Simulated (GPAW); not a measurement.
**N K-edge XANES of N (P4_2/mnm)**

Aim: the near-edge shape at the N K edge of N (P4_2/mnm), and what the core hole does to it.

Main program and level: GPAW 26.7.0; X-ray absorption from dipole matrix elements to empty bands, plane-wave PAW LDA.

**1. The structure**

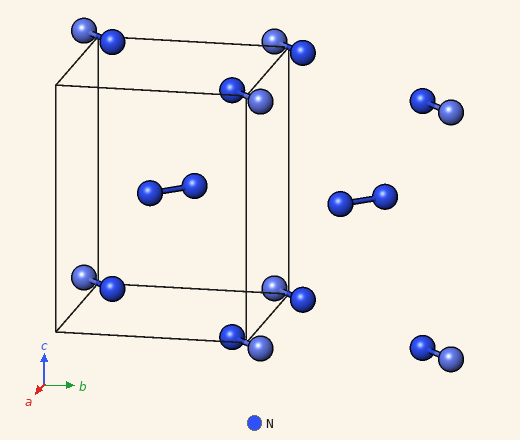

Start, viewed slightly off an axis; nitrogen blue. 1×2×1 cells are drawn. Some periodic images of atoms are drawn too.

Structure file:

```cif
data_structure
_symmetry_space_group_name_H-M 'P4_2/mnm'
_symmetry_Int_Tables_number 136
_cell_length_a 4.0841
_cell_length_b 4.0841
_cell_length_c 5.3459
_cell_angle_alpha 90.000
_cell_angle_beta 90.000
_cell_angle_gamma 90.000
_cell_volume 89.17
loop_
_atom_site_label
_atom_site_type_symbol
_atom_site_symmetry_multiplicity
_atom_site_Wyckoff_symbol
_atom_site_fract_x
_atom_site_fract_y
_atom_site_fract_z
_atom_site_occupancy
N1 N 4 f 0.40428 0.59572 0.50000 1
```

**2. Ground state of the crystal**

A plain self-consistent run shows whether there is a gap, which decides the set-up of the core-hole run.

Input file scf.py:

```python
import numpy as np
from ase import Atoms
from ase.parallel import parprint, paropen
from gpaw import GPAW, PW, FermiDirac, Mixer, MixerDif, setup_paths
from gpaw.test import gen
setup_paths.insert(0, '.')
gen('N', name='nch1s', xcname='LDA', corehole=(1, 0, 0), write_xml=True)
from gpaw.mpi import world
world.barrier()

atoms = Atoms('N4',
    cell=[[4.08406197, 0, 0],
     [0, 4.08406197, 0],
     [0, 0, 5.34591325]],
    scaled_positions=[[0.4042752, 0.5957248, 0.5],
     [0.0957248, 0.0957248, 0],
     [0.5957248, 0.4042752, 0.5],
     [0.9042752, 0.9042752, 0]],
    pbc=True)
atoms.calc = calc = GPAW(legacy_gpaw=True, mode=PW(500), xc='LDA', setups={0: 'nch1s'},
    kpts={'size': (6, 6, 5), 'gamma': True}, occupations=FermiDirac(0.05),
    charge=0, mixer=Mixer(0.1, 5, 50), maxiter=150,
    convergence={'density': 0.0001}, txt='scf.txt')
energy = atoms.get_potential_energy() + calc.get_reference_energy()
ef = calc.get_fermi_level()
out = dict(energy=energy, fermi=ef, forces=atoms.get_forces().tolist())
parprint(f'all-electron energy {energy:.4f} eV, Fermi level {ef:.4f} eV')
ev = np.array([[calc.get_eigenvalues(k, s) for k in range(len(calc.get_ibz_k_points()))] for s in range(calc.get_number_of_spins())])
out['homo'], out['lumo'], out['counts'] = ev[ev < ef].max(), ev[ev > ef].min(), sorted(set((ev < ef).sum((0, 2)).tolist()))
out['filled'] = (ev[:, 0] < ef).sum(1).tolist()
import json
with paropen('out.json', 'w') as f:
    json.dump(out, f)
```

Launch:

```sh
> OMP_NUM_THREADS=1 mpirun -n 4 gpaw python scf.py
```

Numbers of over 12 decimals in the logs are rounded to 6 here.

The program printed:

```text
Input parameters:
  convergence: {density: 0.0001}
  kpts: {gamma: True,
         size: (6, 6, 5)}
  maxiter: 150
  mixer: {backend: pulay,
          beta: 0.1,
          method: separate,
          nmaxold: 5,
          weight: 50}
  mode: {ecut: 500.0,
         name: pw}
  occupations: {fixmagmom: False,
                name: fermi-dirac,
                width: 0.05}
  setups: {0: nch1s}

Initialize ...

[... PAW data sets ...]

Reference energy: -5883.497774  # eV

Spin-paired calculation

[... convergence settings ...]
Symmetries present (total): 4
  [... symmetry matrices ...]

180 k-points: 6 x 6 x 5 Monkhorst-Pack grid + [1/12,1/12,0.000000]
39 k-points in the irreducible part of the Brillouin zone
       k-points in crystal coordinates                weights
   0:     0.00000000    0.00000000    0.00000000          1/180
   1:     0.00000000    0.00000000    0.20000000          2/180
   2:     0.00000000    0.00000000    0.40000000          2/180
   3:     0.16666667   -0.16666667    0.00000000          2/180
   4:     0.16666667   -0.16666667    0.20000000          4/180
   5:     0.16666667   -0.16666667    0.40000000          4/180
   6:     0.16666667    0.00000000    0.00000000          4/180
   7:     0.16666667    0.00000000    0.20000000          8/180
   8:     0.16666667    0.00000000    0.40000000          8/180
   9:     0.16666667    0.16666667    0.00000000          2/180
          ...
  38:     0.50000000    0.50000000    0.40000000          2/180

Wave functions: Plane wave expansion
  Cutoff energy: 500.000 eV
  Number of coefficients (min, max): 2232, 2323
  Pulay-stress correction: 0.000000 eV/Ang^3 (de/decut=0.000000)
  Using FFTW library
  Wavefunction extrapolation:
    Improved wavefunction reuse through dual PAW basis

Occupation numbers: Fermi-Dirac:
  width: 0.0500  # eV

Eigensolver
   Davidson(niter=2)

Densities:
  Coarse grid: 24*24*28 grid
  Fine grid: 48*48*56 grid
  Total Charge: 0.000000

Density mixing:
  Method: separate
  Backend: pulay
  Linear mixing parameter: 0.1
  old densities: 5
  Width of damping distribution: 1.1
  Damping of long wavelength oscillations: 50

[... Hamiltonian set-up ...]
Number of atoms: 4
Number of atomic orbitals: 16
Number of bands in calculation: 16
Number of valence electrons: 20
Bands to converge: occupied

... initialized

Initializing position-dependent things.

Density initialized from atomic densities
Creating initial wave functions:
  16 bands from LCAO basis set

Positions:
   0 N      1.651085    2.432977    2.672957    ( 0.0000,  0.0000,  0.0000)
   1 N      0.390946    0.390946    0.000000    ( 0.0000,  0.0000,  0.0000)
   2 N      2.432977    1.651085    2.672957    ( 0.0000,  0.0000,  0.0000)
   3 N      3.693116    3.693116    0.000000    ( 0.0000,  0.0000,  0.0000)

Unit cell:
           periodic     x           y           z      points  spacing
  1. axis:    yes    4.084062    0.000000    0.000000    24     0.1702
  2. axis:    yes    0.000000    4.084062    0.000000    24     0.1702
  3. axis:    yes    0.000000    0.000000    5.345913    28     0.1909

  Lengths:   4.084062   4.084062   5.345913
  Angles:   90.000000  90.000000  90.000000

Effective grid spacing dv^(1/3) = 0.1768

iter:   1   -34.790312
iter:   2   -34.494582   -1.19  -0.93
iter:   3   -33.644607   -0.59  -0.97
iter:   4   -33.541511   -2.55  -1.33
iter:   5   -33.370513   -1.56  -1.40
iter:   6   -33.354303   -2.90  -1.94
iter:   7   -33.354700   -4.08  -2.77
iter:   8   -33.354253c  -4.31  -2.74
iter:   9   -33.354253c  -6.18  -3.96
iter:  10   -33.354254c  -6.82  -4.09c
iter:  11   -33.354253c  -7.02  -3.97
iter:  12   -33.354254c  -6.84  -4.19c
iter:  13   -33.354253c  -7.48c -4.08c

Converged after 13 iterations.

Dipole moment: (0.000000, -0.000000, 0.000000) |e|*Ang

Energy contributions relative to reference atoms: (reference = -5883.497774)

Kinetic:        +21.338110
Potential:      -29.231189
External:        +0.000000
XC:             -25.217474
Entropy (-ST):   +0.000000
Local:           -0.243700
SIC:             +0.000000
--------------------------
Free energy:    -33.354253
Extrapolated:   -33.354253

Showing only first 2 kpts
 Kpt  Band  Eigenvalues  Occupancy
  0     8     -7.07124    2.00000
  0     9     -6.20643    2.00000
  0    10      0.78793    0.00000
  0    11      1.70945    0.00000

  1     8     -6.84825    2.00000
  1     9     -6.22770    2.00000
  1    10      0.87839    0.00000
  1    11      1.62105    0.00000

Fermi level: -3.87974

Gap: 6.762 eV
Transition (v -> c):
  (s=0, k=38, n=9, [0.50, 0.50, 0.40]) -> (s=0, k=0, n=10, [0.00, 0.00, 0.00])
Direct/indirect transitions are different
Direct gap: 6.994 eV
Transition at: (s=0, k=0, n=9, [0.00, 0.00, 0.00])

Forces in eV/Ang:
  0 N     0.44302   -0.44302    0.00000
  1 N    -0.44304   -0.44304    0.00000
  2 N    -0.44302    0.44302    0.00000
  3 N     0.44304    0.44304    0.00000
Scalar-relativistic atomic LDA calculation for N (Nitrogen, Z=7)
Core hole in 1s state (1s occupation: 2.0)
300 radial gridpoints.
|------------------------------------------------|
|------------------------------------------------|
[... the atom generator's iteration count ...]

Energy contributions:
-------------------------
Kinetic:      +53.816217
XC:            -6.142385
Potential:   -101.727472
-------------------------
Total:        -54.053639

state      eigenvalue         ekin         rmax
-----------------------------------------------
1s^2.0 :   -14.019608    21.782698        0.149
2s^2.0 :    -0.676924     2.368146        1.016
2p^3.0 :    -0.265967     1.838177        0.965
-----------------------------------------------
(units: Bohr and Hartree)

Generating PAW setup
Kinetic energy of the core from tauc = 43.592016
Cutoffs:
rc(s)=1.140
rc(p)=1.000
rc(d)=1.090
rc(vbar)=1.120
rc(comp)=1.090
rc(nct)=1.140

Kinetic energy of the core states: 43.565395
Charge: 0.0
Core electrons: 2.0
Valence electrons: 5.0
Pseudo-core charge: 0.013034
Shape function alpha=8.417
Pseudo-electron charge 5.012684
state    eigenvalue         norm
--------------------------------
2s(2) :    -0.676924     1.071713
*s    :     0.323076
2p(3) :    -0.265967     0.952074
*p    :     0.734033
*d    :     0.000000
--------------------------------

Diagonalizing with gridspacing h=0.050

state   all-electron     PAW
-------------------------------
2s:      -0.676924    -0.677975
2p:      -0.265967    -0.268121
*d:                    0.048644
*f:                    0.076426
-------------------------------
all-electron energy -5916.8520 eV, Fermi level -3.8797 eV
```

Run time: 6.8 s. Hardware: 4 MPI ranks of Arm Neoverse V2, shared host; peak memory 0.18 GiB; 27 s of CPU time.

The mesh shows a gap of 6.76 eV, so the hole is first treated in a charged cell, without the excited electron.

**3. Spectrum without a core hole, N atom 1**

Without a hole the spectrum is the empty density of states of the right symmetry on the absorber, weighted by matrix elements. It needs only the small cell and serves as the baseline. The data set with a hole of occupation 0 only carries the core orbital.

The absorber has 1 N at 1.11 Å (terminal, site symmetry m2m).

Input file xas.py:

```python
import numpy as np
from ase import Atoms
from ase.parallel import parprint, paropen
from gpaw import GPAW, PW, FermiDirac, Mixer, MixerDif, setup_paths
from gpaw.test import gen
setup_paths.insert(0, '.')
gen('N', name='nch1s', xcname='LDA', corehole=(1, 0, 0), write_xml=True)
from gpaw.mpi import world
world.barrier()

atoms = Atoms('N4',
    cell=[[4.08406197, 0, 0],
     [0, 4.08406197, 0],
     [0, 0, 5.34591325]],
    scaled_positions=[[0.4042752, 0.5957248, 0.5],
     [0.0957248, 0.0957248, 0],
     [0.5957248, 0.4042752, 0.5],
     [0.9042752, 0.9042752, 0]],
    pbc=True)
atoms.calc = calc = GPAW(legacy_gpaw=True, mode=PW(500), xc='LDA', setups={0: 'nch1s'},
    kpts={'size': (6, 6, 5), 'gamma': True}, occupations=FermiDirac(0.02),
    charge=0, mixer=Mixer(0.1, 5, 50), maxiter=150,
    convergence={'density': 0.0001}, txt='scf.txt')
energy = atoms.get_potential_energy() + calc.get_reference_energy()
ef = calc.get_fermi_level()
out = dict(energy=energy, fermi=ef, forces=atoms.get_forces().tolist())
parprint(f'all-electron energy {energy:.4f} eV, Fermi level {ef:.4f} eV')
ev = np.array([[calc.get_eigenvalues(k, s) for k in range(len(calc.get_ibz_k_points()))] for s in range(calc.get_number_of_spins())])
out['homo'], out['lumo'], out['counts'] = ev[ev < ef].max(), ev[ev > ef].min(), sorted(set((ev < ef).sum((0, 2)).tolist()))
out['filled'] = (ev[:, 0] < ef).sum(1).tolist()

from ase.units import Ha
from gpaw.xas import dipole_matrix_elements
nb = int(calc.get_number_of_electrons() / 2) + 56
top, nb = nb, nb + 8 + nb // 12
nscf = calc.fixed_density(kpts={'size': (6, 6, 4), 'gamma': True}, nbands=nb,
    convergence={'bands': top, 'eigenstates': 1e-5}, maxiter=60, txt='nscf.txt')
cell = atoms.cell.array
ops = [cell.T @ U.T @ np.linalg.inv(cell.T) for U in nscf.wfs.kd.symmetry.op_scc]
filled = [10]  # bands filled in the ground state, by spin
E = np.arange(-25, 34, 0.1)
fwhm = np.interp(E, [4, 25], [0.9, 3.5])
Y, X, zero, highest = 0, 0, 1e9, 1e9
for spin in range(nscf.get_number_of_spins()):
    wfs = nscf.wfs
    A = dipole_matrix_elements(wfs.setups[0])
    eps = np.zeros((wfs.kd.nibzkpts, nb))
    d = np.zeros((3, A.shape[1], wfs.kd.nibzkpts, nb), complex)
    for kpt in wfs.kpt_u:
        if kpt.s == spin and 0 in kpt.P_ani:
            eps[kpt.k] = kpt.eps_n * Ha
            d[:, :, kpt.k] = (kpt.weight * wfs.nspins / 2) ** 0.5 * np.inner(A, kpt.P_ani[0])
    world.sum(eps)
    world.sum(d)
    T = np.einsum('amkn,bmkn->abkn', d, d.conj()).real
    T = sum(np.einsum('ai,ijkn,bj->abkn', R, T, R) for R in ops) / len(ops)
    empty = np.ones_like(eps, bool) & (np.arange(nb) >= filled[spin])
    zero, highest = min(zero, eps[empty].min()), min(highest, eps[:, top - 1].min())
    lines = [(eps, T, empty)] if spin == 0 else lines + [(eps, T, empty)]
for eps, T, empty in lines:
    f = np.einsum('aakn->akn', T).reshape(3, -1)
    x = eps.ravel() - zero
    w = np.interp(x, E, fwhm) / 2.35482
    g = np.exp(-0.5 * ((E[:, None] - x) / w) ** 2) / (w * (2 * np.pi) ** 0.5)
    Y = Y + (f * empty.ravel()) @ g.T
    X = X + (f * ~empty.ravel()) @ g.T
out.update(E=E.round(2).tolist(), xas=Y.tolist(), xes=X.tolist(), zero=zero, valid=highest - zero, nk=len(eps), nb=nb)
for i in range(0, len(E), 10):
    parprint(f'{E[i]:7.2f}', *(f'{v:10.3e}' for v in Y[:, i]))
import json
with paropen('out.json', 'w') as f:
    json.dump(out, f)
```

Launch:

```sh
> OMP_NUM_THREADS=1 mpirun -n 4 gpaw python xas.py
```

The program printed:

```text
Input parameters:
  convergence: {density: 0.0001}
  kpts: {gamma: True,
         size: (6, 6, 5)}
  maxiter: 150
  mixer: {backend: pulay,
          beta: 0.1,
          method: separate,
          nmaxold: 5,
          weight: 50}
  mode: {ecut: 500.0,
         name: pw}
  occupations: {fixmagmom: False,
                name: fermi-dirac,
                width: 0.02}
  setups: {0: nch1s}

Initialize ...

[...]
*p    :     0.734033
*d    :     0.000000
--------------------------------

Diagonalizing with gridspacing h=0.050

state   all-electron     PAW
-------------------------------
2s:      -0.676924    -0.677975
2p:      -0.265967    -0.268121
*d:                    0.048644
*f:                    0.076426
-------------------------------
all-electron energy -5916.8520 eV, Fermi level -3.8797 eV
[...]
32.00  1.033e-04  1.033e-04  5.959e-05
  33.00  9.655e-05  9.655e-05  5.469e-05
[key lines of the parts left out:]
Converged after 13 iterations.
Dipole moment: (0.000000, -0.000000, 0.000000) |e|*Ang
Free energy:    -33.354253
Fermi level: -3.87974
```

The job ended after 28 s (4 MPI ranks; peak memory 0.25 GiB).

The N K spectrum, N atom 1, no core hole (energy from the lowest empty level; intensity scaled to a mean of 1 over the first 20 eV; polarised curves are means over the symmetry-equivalent atoms):

```tsv
E (eV)	isotropic	ε ⊥ c	ε ∥ c
-2.0	0.00	0.00	0.00
-0.5	0.06	0.09	0.01
1.0	8.06	5.00	14.19
2.5	0.24	0.32	0.08
4.0	0.14	0.18	0.07
5.5	0.46	0.40	0.58
7.0	0.39	0.25	0.68
8.5	0.79	0.58	1.21
10.0	0.49	0.42	0.62
11.5	0.53	0.55	0.50
13.0	0.47	0.46	0.48
14.5	0.54	0.57	0.47
16.0	0.57	0.67	0.35
17.5	0.73	0.89	0.40
19.0	0.96	1.16	0.55
20.5	0.97	1.11	0.70
22.0	0.99	1.05	0.86
23.5	1.04	1.12	0.86
25.0	0.99	1.10	0.75
26.5	0.86	0.95	0.68
28.0	0.78	0.84	0.66
29.5	0.72	0.79	0.59
31.0	0.60	0.69	0.43
```

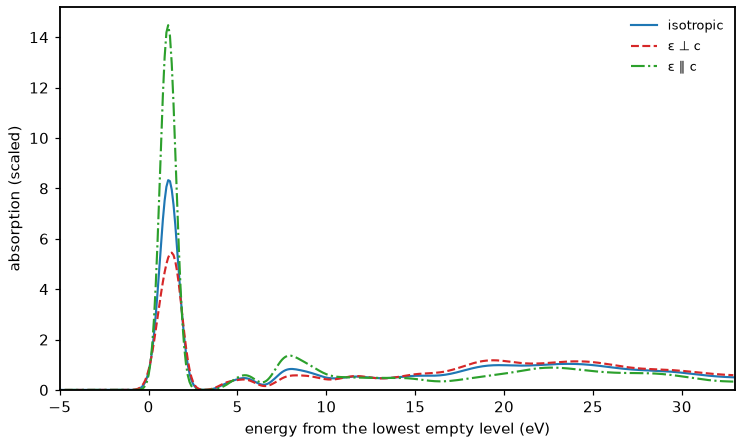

The N K edge, N atom 1, no core hole: main maxima at 1.1, 8.0 and 23.6 eV.

Main maxima below 24 eV (height): 1.1 eV (8.33), 5.4 eV (0.47), 8.0 eV (0.83) and 23.6 eV (1.04). A K edge sees empty p states on the absorber.

The same matrix elements for filled bands give the N K emission of N atom 1 (ground-state approximation; energy from the lowest empty level, largest value 1):

```tsv
E (eV)	emission
-24.0	0.01
-22.5	0.00
-21.0	0.00
-19.5	0.00
-18.0	0.00
-16.5	0.00
-15.0	0.00
-13.5	0.00
-12.0	0.00
-10.5	0.10
-9.0	0.40
-7.5	0.36
-6.0	0.02
-4.5	0.00
-3.0	0.00
-1.5	0.00
0.0	0.00
1.5	0.00
3.0	0.00
```

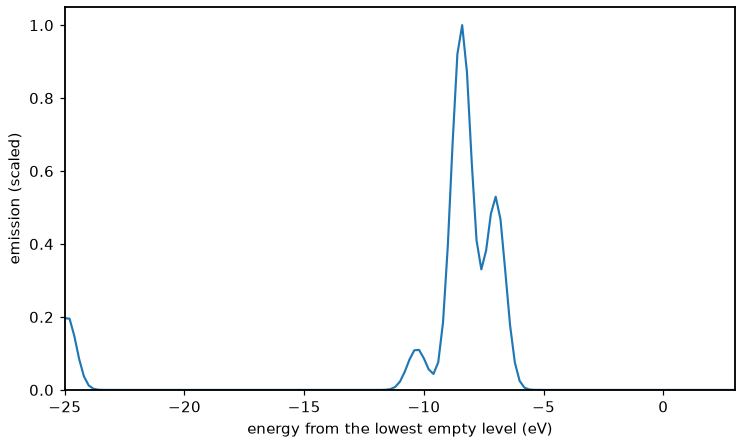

X-ray emission from the filled bands.

Emission maxima: -10.2 eV (0.11), -8.4 eV (1.00) and -7.0 eV (0.53).

**4. Supercell without a hole, the energy reference**

The photon energy needs a difference of total energies, so the cell and mesh of the coming hole run are first run without a hole.

scf.py, as its differences from that of step 2:

```diff
@@ -10,13 +10,25 @@
 
-atoms = Atoms('N4',
-    cell=[[4.08406197, 0, 0],
-     [0, 4.08406197, 0],
-     [0, 0, 5.34591325]],
-    scaled_positions=[[0.4042752, 0.5957248, 0.5],
-     [0.0957248, 0.0957248, 0],
-     [0.5957248, 0.4042752, 0.5],
-     [0.9042752, 0.9042752, 0]],
+atoms = Atoms('N16',
+    cell=[[4.08406197, 4.08406197, 5.34591325],
+     [-4.08406197, 4.08406197, -5.34591325],
+     [-4.08406197, -4.08406197, 5.34591325]],
+    scaled_positions=[[0.5478624, 0.0957248, 0.0478624],
+     [0.5478624, 0.5957248, 0.5478624],
+     [0.0478624, 0.0957248, 0.5478624],
+     [0.0478624, 0.5957248, 0.0478624],
+     [0.0478624, 0, 0.9521376],
+     [0.0478624, 0.5, 0.4521376],
+     [0.5478624, 0, 0.4521376],
+     [0.5478624, 0.5, 0.9521376],
+     [0.4521376, 0.9042752, 0.9521376],
+     [0.4521376, 0.4042752, 0.4521376],
+     [0.9521376, 0.9042752, 0.4521376],
+     [0.9521376, 0.4042752, 0.9521376],
+     [0.4521376, 0, 0.5478624],
+     [0.4521376, 0.5, 0.0478624],
+     [0.9521376, 0, 0.0478624],
+     [0.9521376, 0.5, 0.5478624]],
     pbc=True)
 atoms.calc = calc = GPAW(legacy_gpaw=True, mode=PW(500), xc='LDA', setups={0: 'nch1s'},
-    kpts={'size': (6, 6, 5), 'gamma': True}, occupations=FermiDirac(0.05),
+    kpts={'size': (3, 3, 3), 'gamma': True}, occupations=FermiDirac(0.02),
     charge=0, mixer=Mixer(0.1, 5, 50), maxiter=150,
```

Launch:

```sh
> OMP_NUM_THREADS=1 mpirun -n 4 gpaw python scf.py
```

The program printed:

```text
Input parameters:
  convergence: {density: 0.0001}
  kpts: {gamma: True,
         size: (3, 3, 3)}
  maxiter: 150
  mixer: {backend: pulay,
          beta: 0.1,
          method: separate,
          nmaxold: 5,
          weight: 50}
  mode: {ecut: 500.0,
         name: pw}
  occupations: {fixmagmom: False,
                name: fermi-dirac,
                width: 0.02}
  setups: {0: nch1s}

Initialize ...

[...]
2s(2) :    -0.676924     1.071713
*s    :     0.323076
2p(3) :    -0.265967     0.952074
*p    :     0.734033
*d    :     0.000000
--------------------------------

Diagonalizing with gridspacing h=0.050

state   all-electron     PAW
-------------------------------
2s:      -0.676924    -0.677975
2p:      -0.265967    -0.268121
*d:                    0.048644
*f:                    0.076426
-------------------------------
all-electron energy -23667.4030 eV, Fermi level -3.8806 eV
[key lines of the parts left out:]
Converged after 17 iterations.
Dipole moment: (0.000000, -0.000000, 0.000000) |e|*Ang
Free energy:   -133.411894
Fermi level: -3.88064
```

Elapsed: 37 s, on 4 MPI ranks; peak memory 0.28 GiB.

Reference energy: -23667.403 eV with the cores included.

[end of part 1 of 3]

[Banner, clock and machine lines of the logs are left out without a mark of their own.]

[Logs are printed without paths, hosts, clocks, repeated set-up lines and the standing remarks that a program may print on its own settings, such as how far it seeks lower states.]

[Hosts, paths, dates, database ids (printed as entryN), source tags and the programs' standing remarks are cut or masked in the printed files.]

[Lists of maxima count a maximum above −3 eV only where it reaches 4 % of the highest in the window and stands out from its surroundings by 2 % of it (1.5 % where it reaches 55 %); shoulders and weaker maxima are passed over, and of the rest the first, up to two pre-edge ones and the few strongest are named.]
